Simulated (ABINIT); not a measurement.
**Rpa calculation, with input and output: Si (part 1 of 3)**

The run: rpa calculation of Si (P6₃/mmc, 4 atoms in the cell). Method and program: Kohn-Sham DFT of a periodic cell, LDA, PseudoDojo NC SR LDA v0.4.1 standard, RPA, no spin polarisation (ABINIT 10.8.3).

The structure derives from a Materials Project entry.

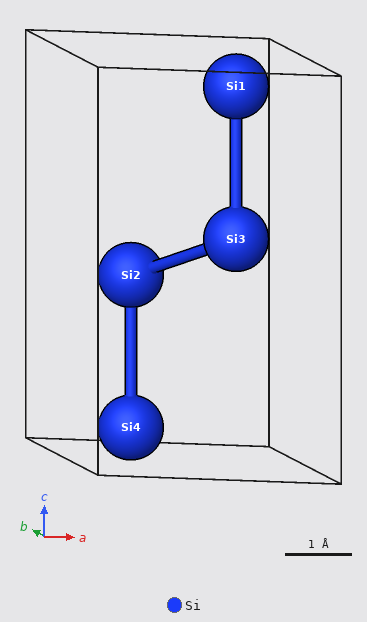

Figure 1. The input geometry (ball-and-stick view of the cell of the calculation, seen slightly off an axis; atoms are numbered from 1 in the order of the input). An atom can appear more than once, as a periodic image.

Input:
```
ndtset 3

pp_dirpath "./"
pseudos "Si.upf"

acell 3*1.0 Angstrom
rprim
     3.8313174605     0.0000000000     0.0000000000
    -1.9156587303     3.3180182508     0.0000000000
     0.0000000000     0.0000000000     6.3326220002
ntypat 1
znucl 14
natom 4
typat 1 1 1 1
xred
            2/3            1/3   0.9369905000
            1/3            2/3   0.4369905000
            2/3            1/3   0.5630095000
            1/3            2/3   0.0630095000

ecut 380.959407 eV

kptopt 1
ngkpt 4 4 2
nshiftk 1
shiftk 0.0 0.0 0.0
istwfk *1

ixc 7

occopt 1

nstep 80
diemac 6.0

iomode 3
prteig 0
prtebands 0

nband1 8
tolvrs1 1.0e-12
prtden1 1
prtwf1 0

iscf2 -2
getden2 1
nband2 176
nbdbuf2 16
tolwfr2 1.0e-12
nstep2 120
prtden2 0

optdriver3 3
getwfk3 2
nband3 160
ecuteps3 6.0
ecutwfn3 14.0
inclvkb3 2
gwcalctyp3 1
gwrpacorr3 1
nfreqim3 8
```

Run on 1 thread of Intel Xeon @ 2.50GHz (Skylake/Cascade Lake), 32 GiB of memory available, shared host.

Launched with:
```bash
abinit run.abi > log 2>&1
```

Log:
```
.Version 10.8.3 of ABINIT
 DATASET    1 : space group P6_3/m m c (#194); Bravais hP (primitive hexag.)
================================================================================
 Values of the parameters that define the memory need for DATASET  1.
     intxc =       0    ionmov =       0      iscf =       7    lmnmax =       6
     lnmax =       6     mgfft =      45  mpssoang =       3    mqgrid =    3001
     natom =       4  nloc_mem =       1    nspden =       1   nspinor =       1
    nsppol =       1      nsym =      24    n1xccc =    2501    ntypat =       1
    occopt =       1   xclevel =       1
       mpw =        1372          nfft =       32805          nkpt =           8
================================================================================
================================================================================

 DATASET    2 : space group P6_3/m m c (#194); Bravais hP (primitive hexag.)
================================================================================
 Values of the parameters that define the memory need for DATASET  2.
     intxc =       0    ionmov =       0      iscf =      -2    lmnmax =       6
     lnmax =       6     mgfft =      45  mpssoang =       3    mqgrid =    3001
     natom =       4  nloc_mem =       1    nspden =       1   nspinor =       1
    nsppol =       1      nsym =      24    n1xccc =    2501    ntypat =       1
    occopt =       1   xclevel =       1
       mpw =        1372          nfft =       32805          nkpt =           8
================================================================================
================================================================================

 DATASET    3 : space group P6_3/m m c (#194); Bravais hP (primitive hexag.)
================================================================================
 Values of the parameters that define the memory need for DATASET  3.
     intxc =       0    ionmov =       0      iscf =       7    lmnmax =       6
     lnmax =       6     mgfft =      45  mpssoang =       3    mqgrid =    3001
     natom =       4  nloc_mem =       1    nspden =       1   nspinor =       1
    nsppol =       1      nsym =      24    n1xccc =    2501    ntypat =       1
    occopt =       1   xclevel =       1
       mpw =        1372          nfft =       32805          nkpt =           8
================================================================================
================================================================================

--------------------------------------------------------------------------------
------------- Echo of variables that govern the present computation ------------
--------------------------------------------------------------------------------
 -outvars: echo values of preprocessed input variables --------
            acell      1.8897261259E+00  1.8897261259E+00  1.8897261259E+00 Bohr
              amu      2.80855000E+01
           diemac      6.00000000E+00
             ecut1     1.40000000E+01 Hartree
             ecut2     1.40000000E+01 Hartree
             ecut3     1.40000000E+01 Hartree
          ecuteps1     0.00000000E+00 Hartree
          ecuteps2     0.00000000E+00 Hartree
          ecuteps3     6.00000000E+00 Hartree
          ecutwfn1     0.00000000E+00 Hartree
          ecutwfn2     0.00000000E+00 Hartree
          ecutwfn3     1.40000000E+01 Hartree
           getden1          0
           getden2          1
           getden3          0
           getwfk1          0
           getwfk2          0
           getwfk3          2
        gwcalctyp1          0
        gwcalctyp2          0
        gwcalctyp3          1
        gwrpacorr1          0
        gwrpacorr2          0
        gwrpacorr3          1
             iscf1          7
             iscf2         -2
             iscf3          7
              ixc           7
           jdtset        1    2    3
         kptrlatt        4    0    0      0    4    0      0    0    2
          kptrlen      2.39338425E+01
            natom           4
            nband1          8
            nband2        176
            nband3        160
           nbdbuf1          0
           nbdbuf2         16
           nbdbuf3          0
           ndtset           3
          nfreqim1         -1
          nfreqim2         -1
          nfreqim3          8
            ngfft          27      27      45
             nkpt           8
           npweps1          0
           npweps2          0
           npweps3        373
            nstep1         80
            nstep2        120
            nstep3         80
             nsym          24
           ntypat           1
        optdriver1          0
        optdriver2          0
        optdriver3          3
           prtden1          1
           prtden2          0
           prtden3          1
        prtebands           0
           prteig           0
            prtwf1          0
            prtwf2          1
            prtwf3          1
            rprim      3.8313174605E+00  0.0000000000E+00  0.0000000000E+00
                      -1.9156587303E+00  3.3180182508E+00  0.0000000000E+00
                       0.0000000000E+00  0.0000000000E+00  6.3326220002E+00
          spgroup         194
           tolvrs1     1.00000000E-12
           tolvrs2     0.00000000E+00
           tolvrs3     0.00000000E+00
           tolwfr1     0.00000000E+00
           tolwfr2     1.00000000E-12
           tolwfr3     0.00000000E+00
            typat      1  1  1  1
           xangst      1.9156587302E+00  1.1060060836E+00  5.9336066543E+00
                      -3.3333152863E-11  2.2120121672E+00  2.7672956542E+00
                       1.9156587302E+00  1.1060060836E+00  3.5653263460E+00
                      -3.3333152863E-11  2.2120121672E+00  3.9901534592E-01
            xcart      3.6200703508E+00  2.0900485916E+00  1.1212891515E+01
                      -6.2990529824E-11  4.1800971832E+00  5.2294308958E+00
                       3.6200703508E+00  2.0900485916E+00  6.7374903435E+00
                      -6.2990529824E-11  4.1800971832E+00  7.5402972383E-01
             xred      6.6666666667E-01  3.3333333333E-01  9.3699050000E-01
                       3.3333333333E-01  6.6666666667E-01  4.3699050000E-01
                       6.6666666667E-01  3.3333333333E-01  5.6300950000E-01
                       3.3333333333E-01  6.6666666667E-01  6.3009500000E-02
            znucl       14.00000

================================================================================

 chkinp: Checking input parameters for consistency, jdtset=   1.

 chkinp: Checking input parameters for consistency, jdtset=   2.

 chkinp: Checking input parameters for consistency, jdtset=   3.

================================================================================
== DATASET  1 ==================================================================

--- !DatasetInfo
iteration_state: {dtset: 1, }
dimensions: {natom: 4, nkpt: 8, mband: 8, nsppol: 1, nspinor: 1, nspden: 1, mpw: 1372, }
cutoff_energies: {ecut:  14.0, pawecutdg:  -1.0, }
electrons: {nelect:   1.60000000E+01, charge:   0.00000000E+00, occopt:   1.00000000E+00, tsmear:   1.00000000E-02, }
meta: {optdriver: 0, ionmov: 0, optcell: 0, iscf: 7, paral_kgb: 0, }
...

 Exchange-correlation functional for the present dataset will be:
  LDA: Perdew-Wang 92 LSD fit to Ceperley-Alder data - ixc=7
  J.P.Perdew and Y.Wang, PRB 45, 13244 (1992)

 Real(R)+Recip(G) space primitive vectors, cartesian coordinates (Bohr,Bohr^-1):
 R(1)=  7.2401407  0.0000000  0.0000000  G(1)=  0.1381189  0.0797430  0.0000000
 R(2)= -3.6200704  6.2701458  0.0000000  G(2)=  0.0000000  0.1594859  0.0000000
 R(3)=  0.0000000  0.0000000 11.9669212  G(3)=  0.0000000  0.0000000  0.0835637
 Unit cell volume ucvol=  5.4325918E+02 bohr^3
 Angles (23,13,12)=  9.00000000E+01  9.00000000E+01  1.20000000E+02 degrees

 getcut: wavevector=  0.0000  0.0000  0.0000  ngfft=  27  27  45
         ecut(hartree)=     14.000   => boxcut(ratio)=   2.13415

--- Pseudopotential description ------------------------------------------------
- pspini: atom type   1  psp file is ./Si.upf
  14.00000   4.00000  180309                  znucl, zion, pspdat
12 -1012 2 -1 1510                            pspcod,pspxc,lmax,lloc,mmax
     nproj     2     2     2

   4.26882533E+02                                ecore*ucvol(ha*bohr**3)
--------------------------------------------------------------------------------

================================================================================

--- !BeginCycle
iteration_state: {dtset: 1, }
solver: {iscf: 7, nstep: 80, nline: 4, wfoptalg: 0, }
tolerances: {tolvrs: 1.00E-12, }
...

     iter   Etot(hartree)      deltaE(h)  residm     vres2
 ETOT  1  -17.027314834675    -1.703E+01 1.081E-02 1.453E+01
 ETOT  2  -17.041471178260    -1.416E-02 7.776E-04 1.841E-01
 ETOT  3  -17.041549688153    -7.851E-05 4.666E-05 5.763E-03
 ETOT  4  -17.041556272602    -6.584E-06 1.495E-05 7.543E-05
 ETOT  5  -17.041557202993    -9.304E-07 1.256E-06 1.313E-06
 ETOT  6  -17.041557352508    -1.495E-07 4.109E-07 1.718E-08
 ETOT  7  -17.041557376933    -2.442E-08 3.417E-08 8.401E-11
 ETOT  8  -17.041557380957    -4.024E-09 1.115E-08 2.276E-12
 ETOT  9  -17.041557381622    -6.656E-10 9.329E-10 1.821E-13

 At SCF step    9       vres2   =  1.82E-13 < tolvrs=  1.00E-12 =>converged.

 Cartesian components of stress tensor (hartree/bohr^3)
  sigma(1 1)=  5.55276439E-05  sigma(3 2)=  0.00000000E+00
  sigma(2 2)=  5.55276438E-05  sigma(3 1)=  0.00000000E+00
  sigma(3 3)=  9.74464128E-05  sigma(2 1)=  2.26334974E-14

--- !ResultsGS
iteration_state: {dtset: 1, }
comment   : Summary of ground state results
lattice_vectors:
- [  7.2401407,   0.0000000,   0.0000000, ]
- [ -3.6200704,   6.2701458,   0.0000000, ]
- [  0.0000000,   0.0000000,  11.9669212, ]
lattice_lengths: [   7.24014,    7.24014,   11.96692, ]
lattice_angles: [ 90.000,  90.000, 120.000, ] # degrees, (23, 13, 12)
lattice_volume:   5.4325918E+02
convergence: {deltae: -6.656E-10, res2:  1.821E-13, residm:  9.329E-10, diffor: null, }
etotal    :  -1.70415574E+01
entropy   :   0.00000000E+00
fermie    :   1.80960799E-01
cartesian_stress_tensor: # hartree/bohr^3
- [  5.55276439E-05,   2.26334974E-14,   0.00000000E+00, ]
- [  2.26334974E-14,   5.55276438E-05,   0.00000000E+00, ]
- [  0.00000000E+00,   0.00000000E+00,   9.74464128E-05, ]
pressure_GPa:  -2.0448E+00
xred      :
- [  6.6667E-01,   3.3333E-01,   9.3699E-01, Si]
- [  3.3333E-01,   6.6667E-01,   4.3699E-01, Si]
- [  6.6667E-01,   3.3333E-01,   5.6301E-01, Si]
- [  3.3333E-01,   6.6667E-01,   6.3010E-02, Si]
cartesian_forces: # hartree/bohr
- [ -2.13845430E-28,  -2.09351520E-28,   1.71691157E-03, ]
- [  1.39464411E-28,   4.67014928E-28,   1.71691157E-03, ]
- [  9.29762740E-30,   9.12557906E-29,  -1.71691157E-03, ]
- [  6.50833918E-29,  -3.48919199E-28,  -1.71691157E-03, ]
force_length_stats: {min:   1.71691157E-03, max:   1.71691157E-03, mean:   1.71691157E-03, }
...

 Integrated electronic density in atomic spheres:
 ------------------------------------------------
 Atom  Sphere_radius  Integrated_density
    1        2.00000          1.79517399
    2        2.00000          1.78232838
    3        2.00000          1.78232838
    4        2.00000          1.79517399
================================================================================

 ----iterations are completed or convergence reached----

 Mean square residual over all n,k,spin=   14.592E-12; max=  93.295E-11
 reduced coordinates (array xred) for    4 atoms
       0.666666666667      0.333333333333      0.936990500000
       0.333333333333      0.666666666667      0.436990500000
       0.666666666667      0.333333333333      0.563009500000
       0.333333333333      0.666666666667      0.063009500000
 rms dE/dt=  1.1862E-02; max dE/dt=  2.0546E-02; dE/dt below (all hartree)
    1       0.000000000000      0.000000000000     -0.020546145483
    2      -0.000000000000     -0.000000000000     -0.020546145483
    3       0.000000000000     -0.000000000000      0.020546145483
    4      -0.000000000000      0.000000000000      0.020546145483

 cartesian coordinates (angstrom) at end:
    1      1.91565873023333     1.10600608360000     5.93360665427840
    2     -0.00000000003333     2.21201216720000     2.76729565417840
    3      1.91565873023333     1.10600608360000     3.56532634602160
    4     -0.00000000003333     2.21201216720000     0.39901534592160

 cartesian forces (hartree/bohr) at end:
    1     -0.00000000000000    -0.00000000000000     0.00171691156579
    2      0.00000000000000     0.00000000000000     0.00171691156579
    3      0.00000000000000     0.00000000000000    -0.00171691156579
    4      0.00000000000000    -0.00000000000000    -0.00171691156579
 frms,max,avg= 9.9125935E-04 1.7169116E-03   0.000E+00  0.000E+00  0.000E+00 h/b

 cartesian forces (eV/Angstrom) at end:
    1     -0.00000000000000    -0.00000000000000     0.08828714244691
    2      0.00000000000000     0.00000000000000     0.08828714244691
    3      0.00000000000000     0.00000000000000    -0.08828714244691
    4      0.00000000000000    -0.00000000000000    -0.08828714244691
 frms,max,avg= 5.0972605E-02 8.8287142E-02   0.000E+00  0.000E+00  0.000E+00 e/A
 length scales=  1.889726125908  1.889726125908  1.889726125908 bohr
              =  1.000000000000  1.000000000000  1.000000000000 angstroms
 Fermi (or HOMO) energy (hartree) =   0.18096   Average Vxc (hartree)=  -0.34600
 Eigenvalues (hartree) for nkpt=   8  k points:
 kpt#   1, nband=  8, wtk=  0.03125, kpt=  0.0000  0.0000  0.0000 (reduced coord)
  -0.26745   -0.18336   -0.08541    0.12525    0.12525    0.16778    0.18096    0.18096
 prteigrs : prtvol=0 or 1, do not print more k-points.

--- !EnergyTerms
iteration_state     : {dtset: 1, }
comment             : Components of total free energy in Hartree
kinetic             :  6.16600669406349E+00
hartree             :  1.13277913141061E+00
xc                  : -6.19676065117805E+00
Ewald energy        : -1.67450768243343E+01
psp_core            :  7.85780610541265E-01
local_psp           : -4.80114348511718E+00
non_local_psp       :  2.61685714299177E+00
total_energy        : -1.70415573816223E+01
total_energy_eV     : -4.63724400144374E+02
band_energy         : -2.24681513646715E-01
...

 Cartesian components of stress tensor (hartree/bohr^3)
  sigma(1 1)=  5.55276439E-05  sigma(3 2)=  0.00000000E+00
  sigma(2 2)=  5.55276438E-05  sigma(3 1)=  0.00000000E+00
  sigma(3 3)=  9.74464128E-05  sigma(2 1)=  2.26334974E-14

-Cartesian components of stress tensor (GPa)         [Pressure= -2.0448E+00 GPa]
- sigma(1 1)=  1.63367968E+00  sigma(3 2)=  0.00000000E+00
- sigma(2 2)=  1.63367968E+00  sigma(3 1)=  0.00000000E+00
- sigma(3 3)=  2.86697245E+00  sigma(2 1)=  6.65900485E-10

================================================================================
== DATASET  2 ==================================================================
```

Cost: the ABINIT run behind this (4 atoms in its input) took 5.6 min of wall time on one thread of Intel Xeon Platinum 8259CL (Skylake/Cascade Lake). The machine was shared, so the time is rough.
